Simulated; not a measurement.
**Geometry relaxation, with input and output: W16O (part 1 of 3)**

- system: W16O (slab, 17 atoms in the cell)
- method: DFT PBE, scalar-relativistic, plane waves, PAW, PAW set soft_1, no spin polarisation

The structure derives from an entry of the Crystallography Open Database. The input holds or restrains some coordinates. Forces given for the steps count only the free coordinates. Figures and captions count atoms from 1; the log counts them from 0 in places.

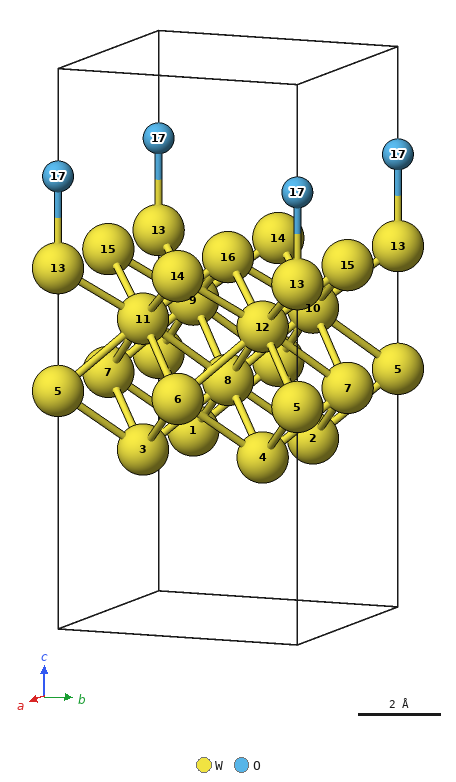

*The structure as given in the input (ball-and-stick view of the cell of the calculation, with the vacuum cut short, seen slightly off an axis; atoms are numbered from 1 in the order of the input). An atom can appear more than once, as a periodic image.*

Near neighbours in the periodic cell (some may lie outside the picture): W has 4 W at 2.65 to 2.76 Å; W has 8 W at 2.65 to 2.80 Å; W has 1 O at 2.28 Å and 4 W at 2.65 Å; O has 1 W at 2.28 Å.

### Input
```yaml
crystal:
  lattice:
    - [6.3673983408, 0.0, 0.0]
    - [0.0, 6.3673983408, 0.0]
    - [0.0, 0.0, 20.1425775155]
  atoms:
    - { symbol: W, position: [0.25, 0.25, 0.1985843171] }
    - { symbol: W, position: [0.25, 0.75, 0.1985843171] }
    - { symbol: W, position: [0.75, 0.25, 0.1985843171] }
    - { symbol: W, position: [0.75, 0.75, 0.1985843171] }
    - { symbol: W, position: [0.0, 0.0, 0.2776134078] }
    - { symbol: W, position: [0.0, 0.5, 0.2776134078] }
    - { symbol: W, position: [0.5, 0.0, 0.2776134078] }
    - { symbol: W, position: [0.5, 0.5, 0.2776134078] }
    - { symbol: W, position: [0.25, 0.25, 0.3599451785] }
    - { symbol: W, position: [0.25, 0.75, 0.3599451785] }
    - { symbol: W, position: [0.75, 0.25, 0.3599451785] }
    - { symbol: W, position: [0.75, 0.75, 0.3599451785] }
    - { symbol: W, position: [0.0, 0.0, 0.4290700884] }
    - { symbol: W, position: [0.0, 0.5, 0.4290700884] }
    - { symbol: W, position: [0.5, 0.0, 0.4290700884] }
    - { symbol: W, position: [0.5, 0.5, 0.4290700884] }
    - { symbol: O, position: [0.0, 0.0, 0.5422631491] }
basis:
  ecutwfc: 420
kpoints:
  mp_grid: { grid: [4, 4, 1] }
hamiltonian:
  xc: pbe
  pseudopotentials: { kind: paw, paw: { folder: soft_1 } }
scf:
  occupations: { method: gaussian, width: 0.1 }
output:
  forces: true
  eigenvalues: true
relax:
  adjacent_minimum: "off"
  f_tol: 0.025
  max_steps: 16
  constraints:
    - { sites: [0, 1, 2, 3, 4, 5, 6, 7, 8, 9, 10, 11, 12, 13, 14, 15] }
    - { sites: [16], fix: xy }
efield:
  axis: 3
  dipole_correction: true
  ramp_width: 0.04
```

Launch command:
```bash
dft run input.yaml --threads 8 --pin off --max-ram 22528MiB --backend cpu --events-out ev --progress --plain --runs-dir out
```

### Output
```
Engine: dft, aarch64-unknown-linux-gnu
Pseudopotentials: kind: paw
Pseudopotential: W, paw, valence charge 14, recommended cutoff 420 eV (normal), [file]
Pseudopotential: O, paw, valence charge 6, recommended cutoff 420 eV (normal), [file]
Functional definition: PBE
  parameter kappa = 0.804
  parameter beta = 0.06672455060314922
  exchange = pbe_x(kappa = kappa, mu = beta*pi^2/3)
  correlation = pbe_c(beta = beta)
Crystal: 17 atoms, lattice volume = 816.656 Å³
Basis set: ecut = 420 eV, 15975 PW (Γ), exchange–correlation on 90×90×270 points (8 copies of the dense FFT grid, shifted against one another)
Bands: 138, of which v1, the nominal top of the filled ones, is band 115 counted from 1 (114 counted from 0)
Symmetry: 8 space group operations
Space group: P4mm (ITA 99), of the structure as read, at distance tolerance 9.3e-5 Å
k-points: 6 of 16
Non-local potential: W, projectors of the file, l = 0: 3, l = 1: 2, l = 2: 2, l = 3: 1
Non-local potential: O, projectors of the file, l = 0: 2, l = 1: 2, l = 2: 1
PAW form: soft (Blöchl's): semilocal exchange-correlation on the pseudo side does not see the compensation charge
PAW one-centre angular grid: W, 590 points (default); XC on 64 Gauss nodes
PAW one-centre angular grid: O, 110 points (default); XC on 64 Gauss nodes
Initial density: superposition of atomic densities (neutral atoms: chi_scale 0, normalization atom)
Initial wavefunctions: pseudopotential atomic-orbital guess
Functional: x = pbe(κ = 0.804, μ = 0.2195149727645171), c = pbe(β = 0.06672455060314922)
SCF iter   1: F=—  HF=-166734.242570 eV  |F-HF|=—  |Δ(HF+E_count)|=         —  Δρ=5.86e-2  dr2=1.32e2  ethr=3.10e-3  p=-0.000 e·Å  D=-6.87e-7 V/Å  ΔV_dip=0.00 eV  dr2_dipole=2.48e1  V_vac-E_F(+/−)=6.89/6.89 eV  ⟨swp⟩=8.8  Hψ=4003  notcnv=0
efield: sawtooth ramp at fractional position 0.8504 (placed from the atoms, in the widest stretch of the axis that holds none; the zero of the levels goes with the place), width 0.0400; the density the first Hamiltonian is built on has a dipole p = -0.000 e·Å; the dipole correction subtracts the counter field D = -6.87e-7 V/Å, which shifts the + side's vacuum level by +0.00 eV against the − side's; the planar-averaged density in the ramp window peaks in size at 5.9e-7 e/Å³
preconditioner: auto → LDOS  [metal: Δε(μ)=0.059 eV  Ē_g=5.024 eV  σ=0.100 eV  W_gap=0.31  n_scr=146 (ndim 8)  ℏωp=13.1 eV  f_vac=0.555  D(μ)=16.69/eV (n_scr^D=92)  β→1.0]
SCF iter   2: F=—  HF=-166734.517754 eV  |F-HF|=—  |Δ(HF+E_count)|=   2.75e-1  Δρ=1.07e-1  dr2=2.54e2  ethr=3.10e-3  p=-0.768 e·Å  D=-1.70e-1 V/Å  ΔV_dip=3.43 eV  dr2_dipole=7.24e1  V_vac-E_F(+/−)=5.89/2.46 eV  ⟨swp⟩=5.5  Hψ=2230  notcnv=0  defer=68
SCF iter   3: F=—  HF=-166721.372221 eV  |F-HF|=—  |Δ(HF+E_count)|=    1.31e1  Δρ=2.97e-2  dr2=1.45e1  ethr=3.10e-3  p=-0.075 e·Å  D=-1.67e-2 V/Å  ΔV_dip=0.34 eV  dr2_dipole=1.50e0  V_vac-E_F(+/−)=5.05/4.71 eV  ⟨swp⟩=4.0  Hψ=1935  notcnv=0  defer=78
SCF iter   4: F=—  HF=-166720.065535 eV  |F-HF|=—  |Δ(HF+E_count)|=    1.31e0  Δρ=1.60e-2  dr2=5.63e0  ethr=3.10e-3  p=-0.189 e·Å  D=-4.20e-2 V/Å  ΔV_dip=0.85 eV  dr2_dipole=1.39e0  V_vac-E_F(+/−)=5.49/4.64 eV  ⟨swp⟩=2.0  Hψ=1250  notcnv=0  defer=81
SCF iter   5: F=—  HF=-166719.514351 eV  |F-HF|=—  |Δ(HF+E_count)|=   5.51e-1  Δρ=6.00e-3  dr2=4.16e-1  ethr=2.45e-3  p=-0.403 e·Å  D=-8.92e-2 V/Å  ΔV_dip=1.80 eV  dr2_dipole=9.00e-2  V_vac-E_F(+/−)=6.00/4.21 eV  ⟨swp⟩=2.3  Hψ=942  notcnv=0  defer=82
SCF iter   6: F=—  HF=-166719.517721 eV  |F-HF|=—  |Δ(HF+E_count)|=   3.37e-3  Δρ=2.27e-3  dr2=6.20e-2  ethr=1.81e-4  p=-0.426 e·Å  D=-9.43e-2 V/Å  ΔV_dip=1.90 eV  dr2_dipole=2.29e-3  V_vac-E_F(+/−)=6.03/4.13 eV  ⟨swp⟩=2.2  Hψ=1215  notcnv=0  defer=85
SCF iter   7: F=—  HF=-166719.512867 eV  |F-HF|=—  |Δ(HF+E_count)|=   4.85e-3  Δρ=8.85e-4  dr2=1.46e-2  ethr=2.70e-5  p=-0.430 e·Å  D=-9.54e-2 V/Å  ΔV_dip=1.92 eV  dr2_dipole=4.74e-3  V_vac-E_F(+/−)=6.07/4.15 eV  ⟨swp⟩=2.2  Hψ=1035  notcnv=0  defer=85
SCF iter   8: F=—  HF=-166719.512124 eV  |F-HF|=—  |Δ(HF+E_count)|=   7.43e-4  Δρ=4.57e-4  dr2=7.59e-3  ethr=6.34e-6  p=-0.430 e·Å  D=-9.52e-2 V/Å  ΔV_dip=1.92 eV  dr2_dipole=3.06e-3  V_vac-E_F(+/−)=6.07/4.15 eV  ⟨swp⟩=2.0  Hψ=853  notcnv=0  defer=85
SCF iter   9: F=—  HF=-166719.511714 eV  |F-HF|=—  |Δ(HF+E_count)|=   4.10e-4  Δρ=2.53e-4  dr2=1.82e-3  ethr=3.30e-6  p=-0.425 e·Å  D=-9.41e-2 V/Å  ΔV_dip=1.90 eV  dr2_dipole=6.34e-4  V_vac-E_F(+/−)=6.05/4.15 eV  ⟨swp⟩=2.0  Hψ=884  notcnv=0  defer=85
SCF iter  10: F=—  HF=-166719.511637 eV  |F-HF|=—  |Δ(HF+E_count)|=   7.77e-5  Δρ=9.42e-5  dr2=1.41e-4  ethr=7.91e-7  p=-0.421 e·Å  D=-9.33e-2 V/Å  ΔV_dip=1.88 eV  dr2_dipole=2.94e-5  V_vac-E_F(+/−)=6.04/4.16 eV  ⟨swp⟩=2.0  Hψ=900  notcnv=0  defer=85
SCF iter  11: F=-166719.511627 eV  HF=-166719.511635 eV  |F-HF|=8.47e-6  |Δ(HF+E_count)|=   1.47e-6  Δρ=2.09e-5  dr2=9.60e-6  ethr=6.79e-9  p=-0.421 e·Å  D=-9.34e-2 V/Å  ΔV_dip=1.88 eV  dr2_dipole=5.03e-7  V_vac-E_F(+/−)=6.04/4.16 eV  ⟨swp⟩=23.0  Hψ=5075  notcnv=0
SCF 1 converged in 11 iterations: F = -166719.511627 eV  dr2 = 9.60e-6
  greatest PAW one-centre occupation: 0.999 electrons in one spin orbital (limit 2), on the W atom at site 4 (counted from 0), in its partial waves of l = 0
relax step   1: F+E_penalty+E_count = -166719.51162681 eV  Δ(F+E_penalty+E_count) = +0.000e0 eV  max|allowed force component| = 5.736e0 eV/Å  Δτ_max = 0.0000 Å  (11 SCF iters, dr2 threshold 1.56e-5 eV, accepted)
Initial density: handed on by an earlier stage of this run
Initial wavefunctions: those handed on with the density
iter 1 solved again at ethr=4.96e-5 eV; its pass at ethr=3.10e-3 eV (dr2=1.14e-1 eV) is discarded
SCF iter   1: F=—  HF=-166720.683704 eV  |F-HF|=—  |Δ(HF+E_count)|=         —  Δρ=5.08e-3  dr2=1.23e-1  ethr=4.96e-5  p=-0.421 e·Å  D=-9.34e-2 V/Å  ΔV_dip=1.88 eV  dr2_dipole=5.04e-3  V_vac-E_F(+/−)=6.04/4.15 eV  ⟨swp⟩=2.0  Hψ=2681  notcnv=0  defer=58
efield: sawtooth ramp at fractional position 0.8504 (handed on by an earlier solve), width 0.0400; the density the first Hamiltonian is built on has a dipole p = -0.421 e·Å; the dipole correction subtracts the counter field D = -9.34e-2 V/Å, which shifts the + side's vacuum level by +1.88 eV against the − side's; the planar-averaged density in the ramp window peaks in size at 7.4e-6 e/Å³
preconditioner: auto → LDOS  [metal: Δε(μ)=0.008 eV  Ē_g=4.289 eV  σ=0.100 eV  W_gap=0.04  n_scr=146 (ndim 8)  ℏωp=13.1 eV  f_vac=0.565  D(μ)=28.96/eV (n_scr^D=228)  β→1.0]
SCF iter   2: F=—  HF=-166720.651016 eV  |F-HF|=—  |Δ(HF+E_count)|=   3.27e-2  Δρ=1.15e-3  dr2=1.47e-2  ethr=4.96e-5  p=-0.332 e·Å  D=-7.36e-2 V/Å  ΔV_dip=1.48 eV  dr2_dipole=7.14e-4  V_vac-E_F(+/−)=5.64/4.16 eV  ⟨swp⟩=3.0  Hψ=1609  notcnv=0  defer=58
SCF iter   3: F=—  HF=-166720.649905 eV  |F-HF|=—  |Δ(HF+E_count)|=   1.11e-3  Δρ=4.38e-4  dr2=2.78e-3  ethr=6.39e-6  p=-0.338 e·Å  D=-7.50e-2 V/Å  ΔV_dip=1.51 eV  dr2_dipole=1.85e-6  V_vac-E_F(+/−)=5.67/4.16 eV  ⟨swp⟩=3.0  Hψ=1647  notcnv=0  defer=60
SCF iter   4: F=—  HF=-166720.649224 eV  |F-HF|=—  |Δ(HF+E_count)|=   6.81e-4  Δρ=9.96e-5  dr2=1.75e-4  ethr=1.21e-6  p=-0.336 e·Å  D=-7.44e-2 V/Å  ΔV_dip=1.50 eV  dr2_dipole=8.97e-6  V_vac-E_F(+/−)=5.65/4.16 eV  ⟨swp⟩=3.0  Hψ=1530  notcnv=0  defer=60
SCF iter   5: F=-166720.649212 eV  HF=-166720.649255 eV  |F-HF|=4.27e-5  |Δ(HF+E_count)|=   3.09e-5  Δρ=4.54e-5  dr2=5.73e-5  ethr=4.35e-8  p=-0.334 e·Å  D=-7.41e-2 V/Å  ΔV_dip=1.49 eV  dr2_dipole=1.49e-6  V_vac-E_F(+/−)=5.65/4.16 eV  ⟨swp⟩=16.7  Hψ=4512  notcnv=0
SCF 2 converged in 5 iterations: F = -166720.649212 eV  dr2 = 5.73e-5
relax step   2: F+E_penalty+E_count = -166720.64921210 eV  Δ(F+E_penalty+E_count) = -1.138e0 eV  max|allowed force component| = 5.747e0 eV/Å  Δτ_max = 0.1950 Å  (5 SCF iters, dr2 threshold 1.00e-4 eV, accepted)
SCF iter   1: F=—  HF=-166721.677357 eV  |F-HF|=—  |Δ(HF+E_count)|=         —  Δρ=5.20e-3  dr2=1.54e-1  ethr=5.34e-4  p=-0.334 e·Å  D=-7.41e-2 V/Å  ΔV_dip=1.49 eV  dr2_dipole=2.15e-2  V_vac-E_F(+/−)=5.64/4.15 eV  ⟨swp⟩=4.0  Hψ=2087  notcnv=0  defer=61
efield: sawtooth ramp at fractional position 0.8504 (handed on by an earlier solve), width 0.0400; the density the first Hamiltonian is built on has a dipole p = -0.334 e·Å; the dipole correction subtracts the counter field D = -7.41e-2 V/Å, which shifts the + side's vacuum level by +1.49 eV against the − side's; the planar-averaged density in the ramp window peaks in size at 7.5e-6 e/Å³
preconditioner: auto → LDOS  [metal: Δε(μ)=0.010 eV  Ē_g=4.361 eV  σ=0.100 eV  W_gap=0.06  n_scr=146 (ndim 8)  ℏωp=13.1 eV  f_vac=0.567  D(μ)=27.97/eV (n_scr^D=218)  β→1.0]
SCF iter   2: F=—  HF=-166721.636407 eV  |F-HF|=—  |Δ(HF+E_count)|=   4.10e-2  Δρ=1.44e-3  dr2=2.61e-2  ethr=6.70e-5  p=-0.230 e·Å  D=-5.10e-2 V/Å  ΔV_dip=1.03 eV  dr2_dipole=1.25e-3  V_vac-E_F(+/−)=5.18/4.16 eV  ⟨swp⟩=3.0  Hψ=1712  notcnv=0  defer=64
SCF iter   3: F=—  HF=-166721.631650 eV  |F-HF|=—  |Δ(HF+E_count)|=   4.76e-3  Δρ=5.22e-4  dr2=4.33e-3  ethr=1.14e-5  p=-0.240 e·Å  D=-5.31e-2 V/Å  ΔV_dip=1.07 eV  dr2_dipole=1.06e-7  V_vac-E_F(+/−)=5.22/4.15 eV  ⟨swp⟩=3.0  Hψ=1572  notcnv=0  defer=64
SCF iter   4: F=—  HF=-166721.630646 eV  |F-HF|=—  |Δ(HF+E_count)|=   1.00e-3  Δρ=1.13e-4  dr2=3.90e-4  ethr=1.88e-6  p=-0.236 e·Å  D=-5.23e-2 V/Å  ΔV_dip=1.05 eV  dr2_dipole=3.14e-5  V_vac-E_F(+/−)=5.21/4.15 eV  ⟨swp⟩=3.0  Hψ=1456  notcnv=0  defer=64
SCF iter   5: F=—  HF=-166721.630659 eV  |F-HF|=—  |Δ(HF+E_count)|=   1.33e-5  Δρ=5.82e-5  dr2=1.17e-4  ethr=1.69e-7  p=-0.234 e·Å  D=-5.19e-2 V/Å  ΔV_dip=1.04 eV  dr2_dipole=5.48e-6  V_vac-E_F(+/−)=5.20/4.15 eV  ⟨swp⟩=3.3  Hψ=1417  notcnv=0  defer=64
SCF iter   6: F=-166721.630648 eV  HF=-166721.630655 eV  |F-HF|=6.58e-6  |Δ(HF+E_count)|=   4.32e-6  Δρ=1.88e-5  dr2=9.66e-6  ethr=4.35e-8  p=-0.233 e·Å  D=-5.17e-2 V/Å  ΔV_dip=1.04 eV  dr2_dipole=1.12e-6  V_vac-E_F(+/−)=5.20/4.15 eV  ⟨swp⟩=14.2  Hψ=4291  notcnv=0
SCF 3 converged in 6 iterations: F = -166721.630648 eV  dr2 = 9.66e-6
  greatest PAW one-centre occupation: 0.999 electrons in one spin orbital (limit 2), on the W atom at site 12 (counted from 0), in its partial waves of l = 0
relax step   3: F+E_penalty+E_count = -166721.63064812 eV  Δ(F+E_penalty+E_count) = -9.814e-1 eV  max|allowed force component| = 3.829e0 eV/Å  Δτ_max = 0.1950 Å  (6 SCF iters, dr2 threshold 1.00e-4 eV, accepted)
SCF iter   1: F=—  HF=-166721.912095 eV  |F-HF|=—  |Δ(HF+E_count)|=         —  Δρ=5.78e-3  dr2=2.53e-1  ethr=6.63e-4  p=-0.233 e·Å  D=-5.17e-2 V/Å  ΔV_dip=1.04 eV  dr2_dipole=4.03e-2  V_vac-E_F(+/−)=5.19/4.15 eV  ⟨swp⟩=4.5  Hψ=2106  notcnv=0  defer=65
efield: sawtooth ramp at fractional position 0.8504 (handed on by an earlier solve), width 0.0400; the density the first Hamiltonian is built on has a dipole p = -0.233 e·Å; the dipole correction subtracts the counter field D = -5.17e-2 V/Å, which shifts the + side's vacuum level by +1.04 eV against the − side's; the planar-averaged density in the ramp window peaks in size at 7.4e-6 e/Å³
preconditioner: auto → LDOS  [metal: Δε(μ)=0.003 eV  Ē_g=4.456 eV  σ=0.100 eV  W_gap=0.02  n_scr=146 (ndim 8)  ℏωp=13.1 eV  f_vac=0.570  D(μ)=26.91/eV (n_scr^D=218)  β→1.0]
SCF iter   2: F=—  HF=-166721.851273 eV  |F-HF|=—  |Δ(HF+E_count)|=   6.08e-2  Δρ=1.95e-3  dr2=4.55e-2  ethr=1.10e-4  p=-0.120 e·Å  D=-2.65e-2 V/Å  ΔV_dip=0.53 eV  dr2_dipole=2.66e-3  V_vac-E_F(+/−)=4.69/4.15 eV  ⟨swp⟩=3.0  Hψ=1707  notcnv=0  defer=66
SCF iter   3: F=—  HF=-166721.840816 eV  |F-HF|=—  |Δ(HF+E_count)|=   1.05e-2  Δρ=5.77e-4  dr2=5.43e-3  ethr=1.98e-5  p=-0.133 e·Å  D=-2.95e-2 V/Å  ΔV_dip=0.59 eV  dr2_dipole=2.69e-6  V_vac-E_F(+/−)=4.75/4.15 eV  ⟨swp⟩=3.0  Hψ=1440  notcnv=0  defer=66
SCF iter   4: F=—  HF=-166721.839674 eV  |F-HF|=—  |Δ(HF+E_count)|=   1.14e-3  Δρ=1.52e-4  dr2=7.39e-4  ethr=2.36e-6  p=-0.128 e·Å  D=-2.84e-2 V/Å  ΔV_dip=0.57 eV  dr2_dipole=5.66e-5  V_vac-E_F(+/−)=4.72/4.15 eV  ⟨swp⟩=3.0  Hψ=1585  notcnv=0  defer=66
SCF iter   5: F=—  HF=-166721.839638 eV  |F-HF|=—  |Δ(HF+E_count)|=   3.62e-5  Δρ=6.93e-5  dr2=1.50e-4  ethr=3.21e-7  p=-0.126 e·Å  D=-2.79e-2 V/Å  ΔV_dip=0.56 eV  dr2_dipole=1.07e-5  V_vac-E_F(+/−)=4.71/4.15 eV  ⟨swp⟩=2.5  Hψ=1221  notcnv=0  defer=66
SCF iter   6: F=-166721.839620 eV  HF=-166721.839635 eV  |F-HF|=1.47e-5  |Δ(HF+E_count)|=   3.22e-6  Δρ=2.37e-5  dr2=1.71e-5  ethr=4.35e-8  p=-0.125 e·Å  D=-2.77e-2 V/Å  ΔV_dip=0.56 eV  dr2_dipole=2.49e-6  V_vac-E_F(+/−)=4.71/4.15 eV  ⟨swp⟩=13.8  Hψ=4419  notcnv=0
SCF 4 converged in 6 iterations: F = -166721.839620 eV  dr2 = 1.71e-5
relax step   4: F+E_penalty+E_count = -166721.83961980 eV  Δ(F+E_penalty+E_count) = -2.090e-1 eV  max|allowed force component| = 2.856e0 eV/Å  Δτ_max = 0.1940 Å  (6 SCF iters, dr2 threshold 1.00e-4 eV, accepted)
```

Cost: the PBE relaxation behind this (17 atoms in its input) needed 2 min (wall time) on 8 threads of Arm Neoverse N1, with a peak memory of 2.5 GiB. The host was shared with other jobs. The program was a development build.
